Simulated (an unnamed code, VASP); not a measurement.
**Cross-check of CdO (Monteponite) between VASP and the unnamed code**

One calculation is typed for both programs; each brings its own data sets and cutoff. How far apart do they land? The cell comes out of the VASP series on this material, whose earlier steps may have relaxed, scaled or displaced it; both programs get it as it stands.

Method: plane waves, with VASP 6.6.1 beside it; zone-centre phonons at PBEsol, in the unnamed code.

### Step 1. Set-up

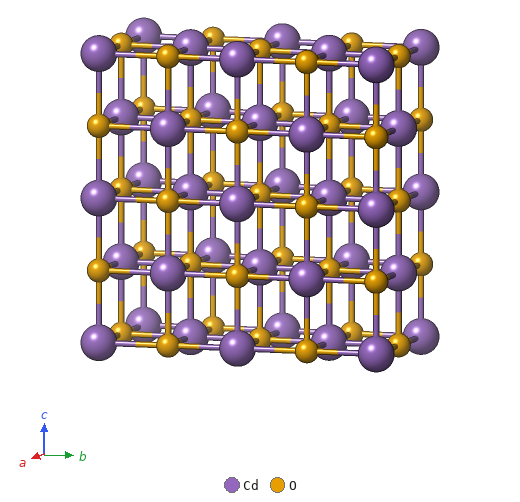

Start, viewed slightly off an axis; cadmium purple, oxygen orange. 1×2×2 cells are drawn. This picture shows the conventional cell, with its axes. Some periodic images of atoms are drawn too.

Structure file:

```xyz
2
Lattice="0.0000 2.3536 2.3536 2.3536 0.0000 2.3536 2.3536 2.3536 0.0000" Properties=species:S:1:pos:R:3 pbc="T T T"
Cd    0.0000    0.0000    0.0000
O     2.3536    2.3536    2.3536
```

### Step 2. VASP: zone-centre phonons, PBEsol

Second derivatives magnify differences that forces hide, and they need a tight electronic threshold.

Lines of VASP's logs that name or quote its potential files are left out.

INCAR reads:

```
SYSTEM = CdO
PREC = Accurate
ENCUT = 520
EDIFF = 1E-08
NELM = 100
ISMEAR = 1
SIGMA = 0.2
LREAL = .FALSE.
ALGO = Normal
GGA = PS
NBANDS = 15
LORBIT = 11
LWAVE = .FALSE.
LCHARG = .FALSE.
KPAR = 2
IBRION = 8
ISIF = 2
```

POSCAR reads:

```
CdO
1.0
    0.0000000000      2.3535824976      2.3535824976
    2.3535824976      0.0000000000      2.3535824976
    2.3535824976      2.3535824976      0.0000000000
Cd O
1 1
Direct
    0.0000000000      0.0000000000      0.0000000000
    0.5000000000      0.5000000000      0.5000000000
```

KPOINTS reads:

```
Automatic mesh
0
Gamma
14 14 14
0 0 0
```

Potentials, in the order of the species: Cd and O (PBE family, release 64).

Command:

```bash
$ mpirun -np 2 vasp_std
```

Numbers of over 12 decimals in the logs are rounded to 6 here.

Output:

```text
[banner, memory and clock lines left out]
running    2 mpi-ranks, on    1 nodes
 distrk:  each k-point on    1 cores,    2 groups
 distr:  one band on    1 cores,    1 groups

 POSCAR found type information on POSCAR CdO
 POSCAR found :  2 types and       2 ions
|                                                                             |
|               ----> ADVICE to this user running VASP <----                  |
|                                                                             |
|     You enforced a specific xc type in the INCAR file but a different       |
|     [... a line on the potential file left out ...]
|     I HOPE YOU KNOW WHAT YOU ARE DOING!                                     |
|                                                                             |

 LDA part: xc-table for (Slater+PW92), standard interpolation
 POSCAR, INCAR and KPOINTS ok, starting setup
 FFT: planning ... GRIDC
 FFT: planning ... GRID_SOFT
 FFT: planning ... GRID
 WAVECAR not read
 entering main loop
       N       E                     dE             d eps       ncg     rms          rms(c)
DAV:   1     0.114428393656E+03    0.11443E+03   -0.10535E+04  3240   0.123E+03
DAV:   2    -0.657467313449E+01   -0.12100E+03   -0.11166E+03  3554   0.299E+02
DAV:   3    -0.100652844633E+02   -0.34906E+01   -0.34853E+01  3701   0.564E+01
DAV:   4    -0.100735031712E+02   -0.82187E-02   -0.82186E-02  3813   0.271E+00
DAV:   5    -0.100735256828E+02   -0.22512E-04   -0.22512E-04  3883   0.127E-01    0.988E+00
DAV:   6    -0.857542335390E+01    0.14981E+01   -0.44339E+00  4264   0.381E+01    0.895E+00
DAV:   7    -0.852741233727E+01    0.48011E-01   -0.59503E-01  3232   0.778E+00    0.469E+00
DAV:   8    -0.850628461391E+01    0.21128E-01   -0.10844E-01  3211   0.297E+00    0.633E-01
DAV:   9    -0.850256926663E+01    0.37153E-02   -0.76622E-03  3561   0.906E-01    0.131E-01
DAV:  10    -0.850254004163E+01    0.29225E-04   -0.10584E-03  3337   0.323E-01    0.519E-02
DAV:  11    -0.850256393757E+01   -0.23896E-04   -0.45038E-05  3862   0.682E-02    0.124E-02
DAV:  12    -0.850256154660E+01    0.23910E-05   -0.63881E-06  3639   0.328E-02    0.347E-03
DAV:  13    -0.850256145411E+01    0.92490E-07   -0.32979E-07  3596   0.654E-03    0.120E-03
DAV:  14    -0.850256139256E+01    0.61555E-07   -0.71627E-08  3715   0.257E-03    0.477E-04
DAV:  15    -0.850256139132E+01    0.12374E-08   -0.24901E-09  1896   0.498E-04
   1 F= -.85025614E+01 E0= -.85035782E+01  d E =0.305033E-02
 Linear response reoptimize wavefunctions to high precision
DAV:   1    -0.850256139217E+01   -0.85151E-09   -0.25442E-10  2064   0.162E-04
DAV:   2    -0.850256139220E+01   -0.24556E-10   -0.13247E-11  1826   0.329E-05
 Linear response DOF=           2
 Linear response progress:
  Degree of freedom:   1/  2
       N       E                     dE             d eps       ncg     rms          rms(c)
RMM:   1    -0.428351163493E+00   -0.42835E+00   -0.20420E-01 11163   0.349E+00
RMM:   2    -0.427103694819E+00    0.12475E-02   -0.32909E-03 11101   0.433E-01    0.937E-02
RMM:   3    -0.426467839317E+00    0.63586E-03   -0.10476E-04 12281   0.747E-02    0.478E-02
RMM:   4    -0.425852688342E+00    0.61515E-03   -0.59943E-05 12064   0.576E-02    0.105E-02
RMM:   5    -0.425722937732E+00    0.12975E-03   -0.86522E-07 11182   0.899E-03    0.250E-03
RMM:   6    -0.425728211427E+00   -0.52737E-05   -0.12174E-07 12054   0.255E-03    0.509E-04
RMM:   7    -0.425731443600E+00   -0.32322E-05   -0.21245E-09 12432   0.563E-04    0.133E-04
RMM:   8    -0.425731307514E+00    0.13609E-06   -0.14254E-09 12568   0.986E-05    0.668E-05
RMM:   9    -0.425731111377E+00    0.19614E-06   -0.53220E-10 12698   0.527E-05    0.248E-05
RMM:  10    -0.425730940006E+00    0.17137E-06   -0.51010E-10 12547   0.363E-05    0.804E-06
RMM:  11    -0.425730963495E+00   -0.23488E-07   -0.33868E-10 12318   0.222E-05    0.332E-07
RMM:  12    -0.425730964342E+00   -0.84782E-09    0.33565E-10  8053   0.143E-05    0.161E-07
 first order change of Fermi-energy  -0.48556E-03
 force on displaced ion       1 direction 1 :  -3.475   0.000   0.000
 Linear response progress:
  Degree of freedom:   2/  2
       N       E                     dE             d eps       ncg     rms          rms(c)
RMM:   1    -0.357804304539E+00   -0.35780E+00    0.34489E-01 14286   0.356E+00
RMM:   2    -0.356399444744E+00    0.14049E-02   -0.20029E-03 11030   0.401E-01    0.911E-02
RMM:   3    -0.357208522887E+00   -0.80908E-03   -0.15298E-04 11003   0.866E-02    0.515E-02
RMM:   4    -0.358285919476E+00   -0.10774E-02   -0.15137E-04 11008   0.861E-02    0.129E-02
RMM:   5    -0.358265164618E+00    0.20755E-04   -0.33051E-06 11912   0.163E-02    0.213E-03
RMM:   6    -0.358260131315E+00    0.50333E-05   -0.40419E-08 12179   0.140E-03    0.136E-03
RMM:   7    -0.358256116401E+00    0.40149E-05   -0.10947E-08 11967   0.725E-04    0.125E-04
RMM:   8    -0.358255923356E+00    0.19305E-06   -0.45030E-09 12240   0.128E-04    0.506E-05
RMM:   9    -0.358255369749E+00    0.55361E-06   -0.36177E-09 12259   0.804E-05    0.153E-05
RMM:  10    -0.358255218852E+00    0.15090E-06   -0.36344E-09 11914   0.355E-05    0.637E-06
RMM:  11    -0.358255229045E+00   -0.10193E-07   -0.39456E-09 10321   0.190E-05    0.579E-07
RMM:  12    -0.358255229353E+00   -0.30846E-09   -0.41841E-09  5769   0.151E-05    0.216E-07
 first order change of Fermi-energy   0.19711E-02
 force on displaced ion       2 direction 1 :  -3.476   0.000   0.000
 Linear response finished
```

Hardware: 2 MPI ranks of AMD EPYC 9R45 (Zen 5), shared host.

From OUTCAR (step 2):

```text
ion  position               nearest neighbor table
   1  0.000  0.000  0.000-   2 2.35   2 2.35   2 2.35   2 2.35   2 2.35   2 2.35
   2  0.500  0.500  0.500-   1 2.35   1 2.35   1 2.35   1 2.35   1 2.35   1 2.35

  LATTYP: Found a face centered cubic cell.
 ALAT       =     4.7071649952

 Subroutine GETGRP returns: Found 48 space group operations
 (whereof 48 operations were pure point group operations)

The static configuration has the point symmetry O_h .

 Found    104 irreducible k-points:

   k-points           NKPTS =    104   k-points in BZ     NKDIM =    104   number of bands    NBANDS=     15

   dimension x,y,z NGX =    28 NGY =   28 NGZ =   28
   dimension x,y,z NGXF=    56 NGYF=   56 NGZF=   56

   ENCUT  =  520.0 eV  38.22 Ry    6.18 a.u.   6.19  6.19  6.19*2*pi/ulx,y,z

   NELECT =      18.0000    total number of electrons

 k-points in reciprocal lattice and weights: Automatic mesh
   0.00000000  0.00000000  0.00000000       0.000
   0.07142857  0.00000000  0.00000000       0.003
   0.14285714  0.00000000  0.00000000       0.003
   0.21428571  0.00000000  0.00000000       0.003
   0.28571429  0.00000000  0.00000000       0.003
   0.35714286  0.00000000  0.00000000       0.003
   0.42857143  0.00000000  0.00000000       0.003
   0.50000000  0.00000000  0.00000000       0.001
   0.07142857  0.07142857  0.00000000       0.002
[...]
-0.28571429  0.42857143  0.21428571       0.009
  -0.28571429  0.50000000  0.21428571       0.004

 average (electrostatic) potential at core
       1 -37.6261       2 -72.0644

  Total       -0.0049100     -0.0049100     -0.0049100      0.0000000      0.0000000     -0.0000000
  in kB       -0.3016987     -0.3016987     -0.3016987      0.0000000      0.0000000     -0.0000000
  external PRESSURE =      -0.3016987 kB  Pullay stress =       0.0000000 kB

  energy-cutoff  :      520.00
  volume of cell :       26.07
      direct lattice vectors                 reciprocal lattice vectors
     0.000000000  2.353582498  2.353582498    -0.212442096  0.212442096  0.212442096
     2.353582498  0.000000000  2.353582498     0.212442096 -0.212442096  0.212442096
     2.353582498  2.353582498  0.000000000     0.212442096  0.212442096 -0.212442096

 POSITION                                       TOTAL-FORCE (eV/Angst)
 -----------------------------------------------------------------------------------
      0.00000      0.00000      0.00000         0.000000     -0.000000      0.000000
      2.35358      2.35358      2.35358        -0.000000      0.000000     -0.000000
 -----------------------------------------------------------------------------------
    total drift:                                0.000000      0.000000      0.000000

 Eigenvectors and eigenvalues of the dynamical matrix
 ----------------------------------------------------

   1 f  =    7.787795 THz    48.932162 2PiTHz  259.772895 cm-1    32.207720 meV
             X         Y         Z           dx          dy          dz
      0.000000  0.000000  0.000000     0.000000    0.352932    0.000000
      2.353582  2.353582  2.353582     0.000000   -0.935649    0.000000

   2 f  =    7.787795 THz    48.932162 2PiTHz  259.772895 cm-1    32.207720 meV
             X         Y         Z           dx          dy          dz
      0.000000  0.000000  0.000000    -0.352932    0.000000    0.000000
      2.353582  2.353582  2.353582     0.935649    0.000000    0.000000

   3 f  =    7.787795 THz    48.932162 2PiTHz  259.772895 cm-1    32.207720 meV
             X         Y         Z           dx          dy          dz
      0.000000  0.000000  0.000000     0.000000    0.000000   -0.352932
      2.353582  2.353582  2.353582     0.000000    0.000000    0.935649

   4 f/i=    0.000462 THz     0.002901 2PiTHz    0.015400 cm-1     0.001909 meV
             X         Y         Z           dx          dy          dz
      0.000000  0.000000  0.000000     0.935649    0.000000    0.000000
      2.353582  2.353582  2.353582     0.352932    0.000000    0.000000

   5 f/i=    0.000462 THz     0.002901 2PiTHz    0.015400 cm-1     0.001909 meV
             X         Y         Z           dx          dy          dz
      0.000000  0.000000  0.000000     0.000000    0.000000    0.935649
      2.353582  2.353582  2.353582     0.000000    0.000000    0.352932

   6 f/i=    0.000462 THz     0.002901 2PiTHz    0.015400 cm-1     0.001909 meV
             X         Y         Z           dx          dy          dz
      0.000000  0.000000  0.000000     0.000000   -0.935649    0.000000
      2.353582  2.353582  2.353582     0.000000   -0.352932    0.000000

 ELASTIC MODULI CONTR FROM IONIC RELAXATION (kBar)
 Direction    XX          YY          ZZ          XY          YZ          ZX
 --------------------------------------------------------------------------------
 XX           0.0000      0.0000      0.0000      0.0000      0.0000      0.0000
 YY           0.0000      0.0000      0.0000      0.0000      0.0000      0.0000
 ZZ           0.0000      0.0000      0.0000      0.0000      0.0000      0.0000
 XY           0.0000      0.0000      0.0000      0.0000      0.0000      0.0000
 YZ           0.0000      0.0000      0.0000      0.0000      0.0000      0.0000
 ZX           0.0000      0.0000      0.0000      0.0000      0.0000      0.0000
 --------------------------------------------------------------------------------
```

### Step 3. The unnamed code: zone-centre phonons, PBEsol

The unnamed code runs on its default PAW (the set named soft_2) files.

The same cell, functional, mesh and smearing now go to the unnamed code, which takes its cutoff from its data sets.

input.yaml reads:

```yaml
crystal:
  lattice:
    - [0.0, 2.3535824976, 2.3535824976]
    - [2.3535824976, 0.0, 2.3535824976]
    - [2.3535824976, 2.3535824976, 0.0]
  atoms:
    - { symbol: Cd, position: [0.0, 0.0, 0.0] }
    - { symbol: O, position: [0.5, 0.5, 0.5] }
hamiltonian:
  xc: pbesol
  pseudopotentials: { kind: paw }
kpoints:
  mp_grid: { grid: [14, 14, 14] }
scf:
  occupations: { method: methfessel_paxton, width: 0.2 }
phonons:
  method: dfpt
  qpoints: [[0, 0, 0]]
```

Command:

```bash
$ dft run input.yaml --threads 4 --pin off --max-ram 9216MiB --backend cpu --events-out ev --progress --plain --runs-dir out
```

Output:

```text
Engine: dft, aarch64-unknown-linux-gnu
Pseudopotentials: kind: paw
Pseudopotential: Cd, paw, valence charge 20, recommended cutoff 420 eV (normal), Cd.paw
Pseudopotential: O, paw, valence charge 6, recommended cutoff 420 eV (normal), O.paw
Functional definition: PBEsol
  exchange = pbesol_x
  correlation = pbesol_c
Crystal: 2 atoms, lattice volume = 26.075 Å³
Basis set: ecut = 420 eV, 531 PW (Γ), exchange–correlation on 48×48×48 points (8 copies of the dense FFT grid, shifted against one another)
Bands: 17, of which v1, the nominal top of the filled ones, is band 13 counted from 1 (12 counted from 0)
Symmetry: 48 space group operations
k-points: 244 of 2744 (irreducible under 8 space group operations, time reversal used)
Non-local potential: Cd, projectors of the file, l = 0: 3, l = 1: 2, l = 2: 2, l = 3: 1
Non-local potential: O, projectors of the file, l = 0: 2, l = 1: 2, l = 2: 1
PAW form: soft (Blöchl's): semilocal exchange-correlation on the pseudo side does not see the compensation charge
PAW frozen core: Cd, regenerated for the run's functional, and the local potential with it (the file was generated under x = pbe(κ = 0.804, μ = 0.219515), c = pbe(β = 0.066725))
PAW frozen core: O, regenerated for the run's functional, and the local potential with it (the file was generated under x = pbe(κ = 0.804, μ = 0.219515), c = pbe(β = 0.066725))
PAW one-centre angular grid: Cd, 590 points (default); XC on 64 Gauss nodes
PAW one-centre angular grid: O, 110 points (default); XC on 64 Gauss nodes
Initial density: superposition of atomic densities (neutral atoms: chi_scale 0, normalization atom), corrected by the library's trained network
Initial wavefunctions: pseudopotential atomic-orbital guess
Functional: x = pbesol(κ = 0.804, μ = 0.123457), c = pbesol(β = 0.046)
SCF iter   1: F=—  HF=-8744.496777 eV  |F-HF|=—  |Δ(HF+E_count)|=         —  Δρ=1.63e-2  dr2=5.94e-2  ethr=1.77e-3  ⟨swp⟩=4.1  Hψ=17350  notcnv=0
preconditioner: auto → none  [insulator: Δε(μ)=0.222 eV  Ē_g=15.203 eV  σ=0.200 eV  W_gap=0.57  n_scr=14 (ndim 8)  ℏωp=30.9 eV  f_vac=0.002  D(μ)=0.27/eV (n_scr^D=0)  ε∞_Penn≈5.1]
SCF iter   2: F=—  HF=-8744.483413 eV  |F-HF|=—  |Δ(HF+E_count)|=   1.34e-2  S|Δr|=    0.00e0  Δρ=5.36e-3  dr2=7.73e-3  ethr=2.28e-4  ⟨swp⟩=1.0  Hψ=6112  notcnv=0
SCF iter   3: F=—  HF=-8744.481709 eV  |F-HF|=—  |Δ(HF+E_count)|=   1.70e-3  S|Δr|=    0.00e0  Δρ=9.82e-4  dr2=1.54e-4  ethr=2.97e-5  ⟨swp⟩=2.0  Hψ=4861  notcnv=0
SCF iter   4: F=—  HF=-8744.481666 eV  |F-HF|=—  |Δ(HF+E_count)|=   4.30e-5  S|Δr|=    0.00e0  Δρ=2.95e-4  dr2=1.03e-5  ethr=5.91e-7  ⟨swp⟩=2.6  Hψ=7495  notcnv=0
SCF iter   5: F=—  HF=-8744.481657 eV  |F-HF|=—  |Δ(HF+E_count)|=   8.48e-6  S|Δr|=    0.00e0  Δρ=2.10e-5  dr2=7.22e-8  ethr=3.98e-8  ⟨swp⟩=1.7  Hψ=5231  notcnv=0
SCF iter   6: F=—  HF=-8744.481661 eV  |F-HF|=—  |Δ(HF+E_count)|=   3.69e-6  S|Δr|=    0.00e0  Δρ=2.21e-6  dr2=3.20e-10  ethr=2.78e-10  ⟨swp⟩=2.0  Hψ=6345  notcnv=0
SCF iter   7: F=-8744.481661 eV  HF=-8744.481661 eV  |F-HF|=1.82e-12  |Δ(HF+E_count)|=  4.37e-10  S|Δr|=    0.00e0  Δρ=8.79e-8  dr2=6.77e-13  ethr=1.00e-12  ⟨swp⟩=5.0  Hψ=16632  notcnv=0
SCF 1 converged in 7 iterations: F = -8744.481661 eV  dr2 = 6.77e-13
  greatest PAW one-centre occupation: 1.000 electrons in one spin orbital (limit 2), on the Cd atom at site 0 (counted from 0), in its partial waves of l = 0
DFPT response loops at Γ: preconditioner auto → Kerker (q_TF=auto, 2.727 Å⁻¹) (partly filled bands, converged f_vac=0.000); β = 1.00, the filter's whole step (`scf.mixing.beta` (0.50) is not read by the response loops under this deck's `scf.mixing.preconditioner`; to damp them name `kerker` or `kerker_dos`, under which they read `scf.mixing.beta`, and type it under 1.00, their step now; both keys bind the ground state too); Broyden in place of MSR1
SCF converged after 7 iterations
Stability not checked: this state was not tested for a lower state beside it, because cold or Methfessel-Paxton smearing, or corrected tetrahedra, fill the levels in a way that the test cannot read (fill_not_monotonic; see scf.lower_state_search)
Free energy (F): -8744.481661 eV
Harris-Foulkes:  -8744.481661 eV  (|F-HF|=1.82e-12)
Internal energy: -8744.484696 eV  (E = F + TS)
E sigma→0 (E₀):  -8744.482420 eV
Entropy (-TS):   0.003035 eV (1.517 meV/atom)
Fermi energy:    12.484349 eV
--- Per-component energies (eV) ---
  E_band       = -357.071790
  E_kinetic    = 678.539851
  E_local      = -3044.061318  (includes V_loc(G=0)·N_el)
  E_nonlocal   = 87.203782
  E_hartree    = 1406.522187
  E_xc         = -247.694509
  E_vxc        = -313.751830  (∫ρ·V_xc dr)
  E_paw        = -4167.782160  (= ΣΔE_a)
  E_vpaw       = -578.048990  (= ΣTr[D̂ρ^β])
  E_aug_tail   = 0.002376  (compensation charges beyond the density's cutoff)
  E_ewald      = -3457.592152
  E_core_change = 0.377248  (= ΣΔE_core)
  E_smearing   = 0.003035  (= −TS)
  E_closure    = 0.000000  (closes the sum)
  Σ components = -8744.481661   (vs F -8744.481661, Δ=0.00e0)
--- Band table (eV; the first three rows and the last of 244) ---
  k-point 0: bands = [... 9 lower, 6.0873, 11.0616, 11.0616, 11.0616, 11.9101, 26.7320, 29.2859, 29.2859]
  k-point 1: bands = [... 9 lower, 6.0480, 10.4734, 11.1358, 11.1358, 12.5724, 26.2052, 28.6401, 28.8060]
  k-point 2: bands = [... 9 lower, 5.9935, 9.7287, 11.3382, 11.3382, 13.5470, 24.8131, 27.7907, 27.7907]
  k-point 243: bands = [... 9 lower, 6.6860, 9.2036, 9.6110, 10.5270, 18.1859, 21.0469, 21.4131, 23.1913]
--- Phonons (Γ-DFPT): 2 representative perturbations + reference, on 244 of 2744 k-points (Σ response iterations 8) ---
  k mesh reduced under 8 symmetry operations, with k and −k counted as one. Each operation leaves every solved perturbation unchanged. A smaller set is not used because it would not reduce the number of displacements times k-points to solve
  ASR residual: 1.971e-5 → 0.000e0 eV/Å²; symmetrization residual: 9.714e-7 eV/Å²
  ASR residual per site (eV/Å²): 1.49e-5 1.97e-5
  Γ frequencies (cm⁻¹): 0.00 0.00 0.00 243.88 243.88 243.88
  non-analytic LO–TO correction: not included (Born effective charges unavailable; polar crystals: no LO–TO splitting at Γ)
--- Phonons (arbitrary-q DFPT): 1 explicit q-point ---
  q = [0, 0, 0] (of the zone-centre solve; hermiticity 6.34e-7, symmetrization 1.39e-12): -0.00 0.00 0.00 243.88 243.88 243.88
  sum rule: each row above includes the acoustic sum rule's correction from the zone centre's row sums; it moved no ω² by more than (0.58 cm⁻¹)²
```

Run time: 6.7 s. Hardware: 4 threads of Arm Neoverse V2, shared host; peak memory 0.55 GiB; 24 s of CPU time.

### Step 4. Side by side

Known differences besides the PAW data sets themselves: the data sets hold 26 valence electrons in the unnamed code (default PAW (the set named soft_2) files) and 18 in VASP; the cutoff is 420 eV in the unnamed code and 520 eV in VASP; the unnamed code makes its cores anew for this functional, VASP keeps those of its PBE data sets; VASP leaves aspherical gradient terms in its spheres out (LASPH is not set), the unnamed code keeps them. Total energies have different zeros and are not compared.

The two programs side by side:

| quantity | unnamed code | VASP | difference |
| --- | --- | --- | --- |
| mode 4 to 6 (cm⁻¹) | 243.9 | 259.8 | -6.12 % |

### Step 5. Looking for the cause

The difference is large enough to ask for its cause, so further runs change the set-up of one program at a time, as the table lists.

| run | difference in mode 4 to 6 (%) |
| --- | --- |
| as above | -6.1 |
| cores kept as stored, as VASP does, whose cores stay as stored | -6.1 |
| unnamed code's all-electron LAPW method | -5.6 |
| unnamed code's larger PAW set (cutoff 900 eV) | -5.6 |
| norm-conserving potentials (cutoff 1388 eV) | -5.5 |

Wall times of the further runs, in the table's order: the unnamed code 6.7 s, the unnamed code 39 s, the unnamed code 17 s and the unnamed code 33 s, on 4 threads of Arm Neoverse V2, shared host.

### Step 6. What came out

```
difference in mode 4 to 6 (zone-centre phonons, PBEsol) : -6.1 %
```

In words: The difference in mode 4 to 6 is -6.1 % (zone-centre phonons, PBEsol), beyond the 3 % picked in this series as the mark of a large difference. For zone-centre phonons, PBEsol: no further run halves the difference in mode 4 to 6; only the unnamed code's side was varied, and the unnamed code's runs with other potentials lie closer to each other than to VASP, which for this quantity points to VASP's side; this was not tested here. The all-electron run, which needs no data set, lies 5.6 % from VASP and 0.55 % from the unnamed code's PAW result, so it sides with the unnamed code. How closely two codes agree says nothing of how well the functional describes the real material.

[Lines on the potential files, build, host, timing and source positions are cut from VASP's logs without a mark.]

[Logs are printed without paths, hosts, clocks, repeated set-up lines and the standing remarks that a program may print on its own settings, such as how far it seeks lower states.]

[Hosts, paths, dates, database ids (printed as entryN), source tags and the programs' standing remarks are cut or masked in the printed files.]
